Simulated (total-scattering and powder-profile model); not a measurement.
# Reading crystallite size from peak widths: LiHg

LiHg in the cubic space group Pm3̄m, a = 3.287 Å. The lines were simulated for Cu Kα₁ and Kα₂ radiation with everything equal but the crystallites: large ones, ones of 50 nm and 5 nm, and ones with a microstrain of 0.1 %. The left panel shows the shape that the simulation gives one line, without its neighbours; the right one shows the widths of all lines. All widths are those of the Kα₁ line alone; the Kα₂ line beside it widens the peak that is measured.

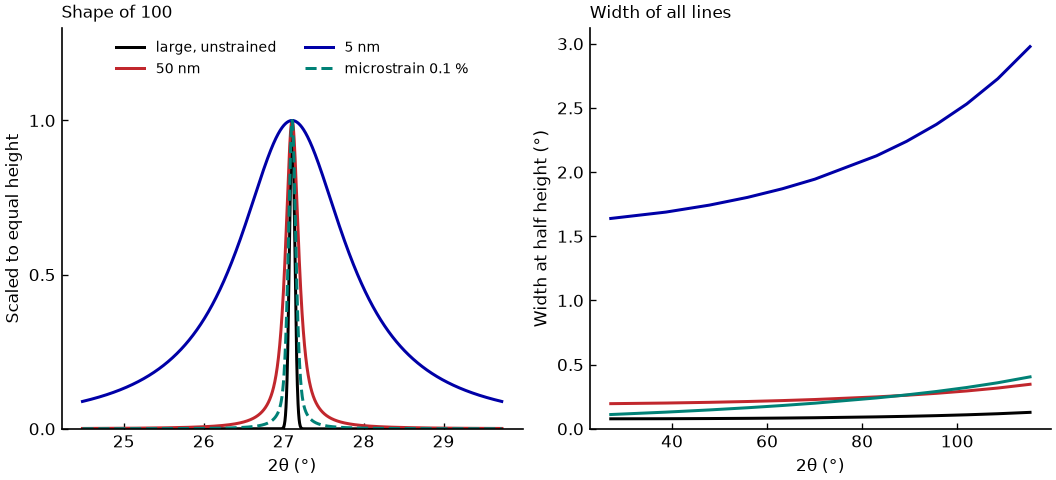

(100) at 27.1° is 0.078° wide for large, unstrained crystallites, which is the instrument's share, and 1.639° for crystallites of 5 nm. Scherrer's formula D = 0.9λ/(β cos θ), with the difference of 1.561° as β, gives 5.2 nm, close to the 5 nm put in. Microstrain, a spread of the lattice constants, broadens lines by 4ε tan θ and so acts most at high angles (0.111° to 0.405° wide over this range at 0.1 %), while the size broadens them by 1/cos θ, nearly evenly at low angles. That difference tells the two apart.
